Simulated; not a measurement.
# S_P (0) in a 54-atom cell of BP (F-43m), part 2 of 2

How does the lattice of BP (F-43m) respond to S_P at charge 0, and which states lie at the filling edge? The model is a cell of 54 host atoms with 1 P taken out and 1 S put in.

Plane-wave PAW DFT, r2SCAN; relaxation and single points of a defect supercell.

So far: The structure; Relaxation, r2SCAN.

### 3. Levels and charges at this geometry

Level of this step: plane-wave PAW DFT, r2SCAN; single point of a neutral defect supercell on the structure relaxed with r2SCAN; PAW set soft_1.

This run also reports how far each state near the gap is spread, and the spin density at the nuclei.

Contents of q0_M1.point/input.yaml:

```yaml
crystal:
  checkpoint: "../q0_M1.relax.run"
  host: checkpoint
basis:
  ecutwfc: 500
  xc_grid: 2
hamiltonian:
  xc: r2scan
  pseudopotentials: { kind: paw, paw: { folder: soft_1 } }
kpoints:
  mp_grid: { grid: [2, 2, 2], shift: [0.5, 0.5, 0.5] }
magnetization:
  spin_polarized: true
  initial_magnetization: 1
  spin_locking: { lock_magnetization: hard }
scf:
  occupations: { method: fixed }
  max_iter: 100
output:
  forces: true
  eigenvalues: true
  charged_corrections:
    epsilon: 9.31
    static_epsilon: 9.42
    defect_position: [0.25, 0.583333, 0.583333]
  eigenstates: { localisation: true }
  populations: true
  efg: {}
checkpoint:
  read: "../q0_M1.relax.run"
  write: "../q0_M1.point.run"
  compress: false
  write_wavefunctions: false
  write_every: 100000
```

Launch:

```bash
$ dft run input.yaml --threads 4 --pin off --max-ram 7536MiB --backend cpu --events-out ev --progress --plain --runs-dir out
```

Numbers of over 12 decimals in the logs are rounded to 6 here.

Output:

```text
[...]
Warning: the atoms were moved onto the symmetric positions of the space group found under crystal.symmetry.tolerance 1.0e-5 (fractional; [...]
[...]
Warning: checkpoint.read: the run can stay near the saved state's solution: 45 site(s) moved relative to the saved geometry (max |Δs| = 6.061e-6 fractional); [...]
crystal.checkpoint: the structure is that of <dir>, a `relax` run, at its step 6: its result, under r2scan at a charge of 0 e; 54 atoms read, 0 with a starting moment; crystal.structure_sha256 for this input is
[...]
Crystal: 54 atoms, lattice volume = 630.129 Å³
Basis set: ecut = 500 eV, 16049 PW (Γ), exchange–correlation on 144×144×144 points (8 copies of the dense FFT grid, shifted against one another)
Bands: 163, of which v1, the nominal top of the filled ones, is band 109 counted from 1 (108 counted from 0)
Symmetry: 2 space group operations
[...]
k-points: 3 of 8 (time reversal used)
[...]
Starting moments: Σ|m| = 1 μB on 54 of 54 sites; this step starts from the density that it was given
[...]
SCF iter   1: F=—  HF=-24895.237509 eV  |F-HF|=—  |Δ(HF+E_count)|=         —  Δρ=9.38e-7 (↑9.28e-7 ↓9.38e-7)  dr2=2.40e-8  dr2_τ=1.22e-8  dr2_m=4.79e-10  M=1.000 μB ∫|m|=1.019 μB  β_m=1.20  ethr=1.39e-7  ⟨swp⟩=4.8  Hψ=6863  notcnv=0  defer=312
eigensolver tolerance schedule: the retry pair's looser diagonalisation over-reported the residual by 12606.14 of it (diagonalisation noise at 1.31 of the residual, at the tolerance the schedule requests for it); [...]
[...]
SCF iter   2: F=—  HF=-24895.237292 eV  |F-HF|=—  |Δ(HF+E_count)|=   2.17e-4  Δρ=6.42e-7 (↑6.37e-7 ↓6.42e-7)  dr2=9.75e-9  dr2_τ=7.30e-11  dr2_m=8.63e-11  M=1.000 μB ∫|m|=1.019 μB  β_m=1.20  ethr=1.10e-11  ⟨swp⟩=16.0  Hψ=9478  notcnv=0  κ⁻¹=1.0e0(r=1)
SCF iter   3: F=-24895.237292 eV  HF=-24895.237292 eV  |F-HF|=1.18e-9  |Δ(HF+E_count)|=   1.43e-9  Δρ=4.83e-7 (↑4.81e-7 ↓4.83e-7)  dr2=5.75e-9  dr2_τ=2.25e-11  dr2_m=1.64e-12  M=1.000 μB ∫|m|=1.019 μB  ethr=4.49e-12  ⟨swp⟩=1.0  Hψ=1700  notcnv=0
SCF 1 converged in 3 iterations: F = -24895.237292 eV  dr2 = 5.75e-9
[...]
this state was not tested for a lower state beside it, because the mixer in use, unlike msr1, does not test its closes by its own steps (another_mixer; see scf.mixing.algorithm and scf.lower_state_search)
SCF converged after 3 iterations
Magnetization: 1.0000 μB (109.0000 up, 108.0000 down)
Absolute magnetization: 1.0205 μB (∫|ρ↑−ρ↓|, with the PAW one-centre terms)
[...]
Per-site moments (μB) at R_I (Å): [(0.004084, 0.809141), (0.00372847, 0.809212), (0.00575181, 0.808375), [... 51 left out ...]
Free energy (F): -24895.237292 eV
[...]
Internal energy: -24895.237292 eV  (E = F + TS)
E sigma→0 (E₀):  -24895.237292 eV
Fermi energy:    10.844786 (↑ 10.844786, ↓ 8.955016) eV
[...]
--- Forces (eV/Å), atoms counted from 1 ---
  atom   1  B      0.00130362    -0.00075791    -0.00079460
  atom   2  P      0.00053472     0.00331984     0.00118688
  [... 3 atoms left out ...]
  atom   6  P     -0.00138931    -0.00370357     0.00159125
  [... 3 atoms left out ...]
  atom  10  S     -0.00283525    -0.00588536    -0.00283525
  [... 1 atom left out ...]
  atom  12  P     -0.00228544    -0.00228967    -0.00060707
  [... 3 atoms left out ...]
  atom  16  P      0.00051008    -0.00171151     0.00051008
  atom  17  B      0.00215504     0.00270279    -0.00174856
  [... 10 atoms left out ...]
  atom  28  P     -0.00060707    -0.00228967    -0.00228544
  atom  29  B      0.00461845     0.00312407     0.00461845
  [... 3 atoms left out ...]
  atom  33  B     -0.00174856     0.00270279     0.00215504
  [... 1 atom left out ...]
  atom  35  B     -0.00458360     0.00176887    -0.00458360
  [... 12 atoms left out ...]
  atom  48  P     -0.00378964    -0.00085455     0.00205026
  [... 6 atoms left out ...]
  max |Σ_I F_I| component: 2.22e-4 eV/Å
--- PAW observables at the nuclei: V_zz in 10²¹ V/m², potentials from the cell's mean, atoms counted from 1 ---
  [... 10 lines on atoms farther from the defect left out ...]
  atom   6  P  V_zz =    +0.837360   η = 0.3012   by run symmetry: allowed
            electrostatic potential = -1495.093849 V   contact ρ = 16084.039280 e/Å³   contact ρ_s (e/Å³): all electrons +0.096565, valence +0.097841
  [... 6 lines on atoms farther from the defect left out ...]
  atom  10  S  V_zz =    +0.086556   η = 0.0079   by run symmetry: allowed
[...]
atom  12  P  V_zz =    +0.944589   η = 0.5432   by run symmetry: allowed
[...]
atom  16  P  V_zz =    +0.942303   η = 0.5465   by run symmetry: allowed
[...]
atom  17  B  V_zz =    +1.443430   η = 0.0772   by run symmetry: allowed
[...]
atom  28  P  V_zz =    +0.944589   η = 0.5432   by run symmetry: allowed
[...]
atom  29  B  V_zz =    +1.445444   η = 0.0763   by run symmetry: allowed
[...]
atom  33  B  V_zz =    +1.443430   η = 0.0772   by run symmetry: allowed
[...]
atom  35  B  V_zz =    +1.487814   η = 0.0011   by run symmetry: allowed
[...]
atom  48  P  V_zz =    +0.837445   η = 0.3006   by run symmetry: allowed
[...]
--- Band table (eV; the first three rows and the last of 6) ---
[...]
[... further k-points left out ...]
--- Löwdin populations: 54 sites ---
  site symbol       q [e]    m [muB]
     0      B      3.6397     0.0119
     1      P      4.2988     0.0115
  [... 3 atoms left out ...]
     5      P      4.3017     0.0137
  [... 3 atoms left out ...]
     9      S      5.2916     0.0363
  [... 1 atom left out ...]
    11      P      4.3048     0.0124
  [... 3 atoms left out ...]
    15      P      4.3047     0.0124
    16      B      3.5608     0.0433
  [... 10 atoms left out ...]
    27      P      4.3048     0.0124
    28      B      3.5608     0.0435
  [... 3 atoms left out ...]
    32      B      3.5608     0.0433
  [... 1 atom left out ...]
    34      B      3.5555     0.0242
  [... 12 atoms left out ...]
    47      P      4.3018     0.0137
  [... 6 atoms left out ...]
  spilling = 0.008826 (of n_electrons = 217.000000)
```

Wall time 78 s (4 threads of Arm Neoverse V1, shared host); peak memory 2.9 GiB; 5.1 min of CPU time.

Reading the cycles: dr2 is the Hartree energy of the density residual (eV), the measure of convergence; HF is the Harris–Foulkes estimate of the energy, which meets the free energy F at convergence.

States next to the filling edge at the first k-point, on the run's own zero (eigenstates.tsv). The participation number counts the atoms that a state is spread over, of 54; bands count from 0.

```
spin  band  energy (eV)  occupation  participation  largest share on  share
down   102        7.677        1.00           46.6                B5   0.03
down   103        8.007        1.00           51.9               B15   0.03
down   104        8.007        1.00           51.9               B11   0.03
down   105        8.209        1.00           51.3                B9   0.03
down   106        8.955        1.00           52.0                B9   0.03
down   107        8.955        1.00           52.0                B9   0.03
down   108       10.886        0.00           42.9               S10   0.05
down   109       11.028        0.00           51.0               S10   0.04
down   110       11.028        0.00           51.0               S10   0.04
down   111       11.202        0.00           41.6               S10   0.07
down   112       11.389        0.00           49.5               B29   0.04
  up   103        7.994        1.00           51.9               B15   0.03
  up   104        7.994        1.00           51.9               B11   0.03
  up   105        8.185        1.00           51.2                B9   0.03
  up   106        8.942        1.00           52.0                B9   0.03
  up   107        8.942        1.00           52.0                B9   0.03
  up   108       10.788        1.00           39.0               S10   0.06
  up   109       10.978        0.00           50.0               S10   0.05
  up   110       10.978        0.00           50.0               S10   0.05
  up   111       11.137        0.00           42.2               S10   0.07
  up   112       11.340        0.00           48.7               B29   0.04
  up   113       11.340        0.00           48.7               B17   0.03
```

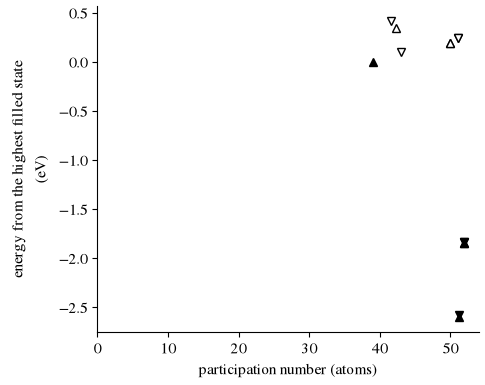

States next to the filling edge at the first k-point: energy against spread. Filled marks are occupied, open marks empty; triangles up and down are the spins.

Under r2SCAN at the first k-point of a 2×2×2 shifted mesh, the highest filled state is spin up, spread over 39 of 54 atoms, and the lowest empty one, 0.10 eV above it, is spin down, spread over 43 of 54 atoms.

Valence electrons by atom (Löwdin), nearest atoms first, with the excess over far atoms of the same element, which can also hold differences between inequivalent host sites (the log counts sites from 0):

```
atom  distance from the centre (Å)  electrons  excess
 S10                          0.00      5.292       -
 B35                          1.99      3.556  -0.082
 B17                          2.00      3.561  -0.077
 B29                          2.00      3.561  -0.077
 B33                          2.00      3.561  -0.077
 P12                          3.21      4.305   0.006
 P16                          3.21      4.305   0.005
 P28                          3.21      4.305   0.006
```

The atoms' spheres hold 0.30 of the 1 μB, none over 0.02 μB.

Isotropic hyperfine couplings from the contact spin densities (Fermi contact term with core polarisation, no dipolar part), the largest:

```
atom  isotope  distance from the centre (Å)  contact spin density (e/Å³)  A (MHz)
 S10      33S                          0.00                         1.68     85.6
 P36      31P                          5.55                        0.214     57.4
  B9      11B                          5.89                        0.169     35.9
 B29      11B                          2.00                        0.166     35.2
 B17      11B                          2.00                        0.166     35.2
 B33      11B                          2.00                        0.166     35.2
 P38      31P                          5.55                        0.130     34.9
 P20      31P                          4.54                        0.129     34.6
 P42      31P                          4.54                        0.129     34.6
 P50      31P                          4.54                        0.129     34.6
```

From the caveats of place-levels on the r2SCAN run of this state at a 2×2×2 shifted mesh, each cut to its opening words:

- charge 0 (1 μB): its alignment with the host at atomic sites is doubtful: the mean over the far sites moves by -0.1224 eV from their farther parts to their nearer, more than [...]
- charge 0 (1 μB): flagged: stability check not made

### 4. Outcome

```
charge                                                                 : 0
total moment                                                           : 1.00 μB, locked in the input
energy gained in the first finished relaxation of this state as set up : 1.64 eV, from the randomly displaced start
largest displacement from the ideal sites                              : 0.04 Å
neighbours of S10                                                      : B 1.99, B 2.00, B 2.00, B 2.00, P 3.21, P 3.21, P 3.21, P 3.21, P 3.21, P 3.21, P 3.21, P 3.21, P 3.21, P 3.21 Å
move of S10 off its site                                               : 0.00 Å
highest filled state at the first k-point                              : spin up, spread over 39 of 54 atoms
lowest empty state at the first k-point                                : 0.10 eV above it, spin down, spread over 43 of 54 atoms
```

In words: At charge 0 the cell relaxes by 1.64 eV from its start (a figure that depends in part on that start) in its first finished relaxation; after the last one (r2SCAN) atoms stand up to 0.04 Å from the ideal sites; at the first k-point the highest filled state is spread over 39 of 54 atoms and the lowest empty one lies 0.10 eV above it. place-levels (r2SCAN) holds charge 0 at 1 μB, and puts (+1/0) at 1.39 eV and (0/−1) at 1.44 eV (with band filling) above the valence top, with a gap of 1.41 eV. The energy fell by 1.645 eV from the randomly displaced start; against the sites as typed, B29 ends farthest off, by 0.04 Å. Under r2SCAN the spin or a carrier reads as spread out; as far as it is, those hyperfine couplings shrink as the cell grows and aren't those of a centre alone. Limits: r2SCAN makes the gap too small and tends to spread out bound carriers.

[Logs are printed without paths, hosts, clocks, repeated set-up lines and the standing remarks that a program may print on its own settings, such as how far it seeks lower states.]

[Hosts, paths, dates, database ids (printed as entryN), source tags and the programs' standing remarks are cut or masked in the printed files.]

[A defect's name tells the site on which it was built; relaxed atoms can leave that site.]

[For some hosts the program warned that the k-mesh of the response run may be too coarse for force constants and the static dielectric constant; such warnings are not shown here.]
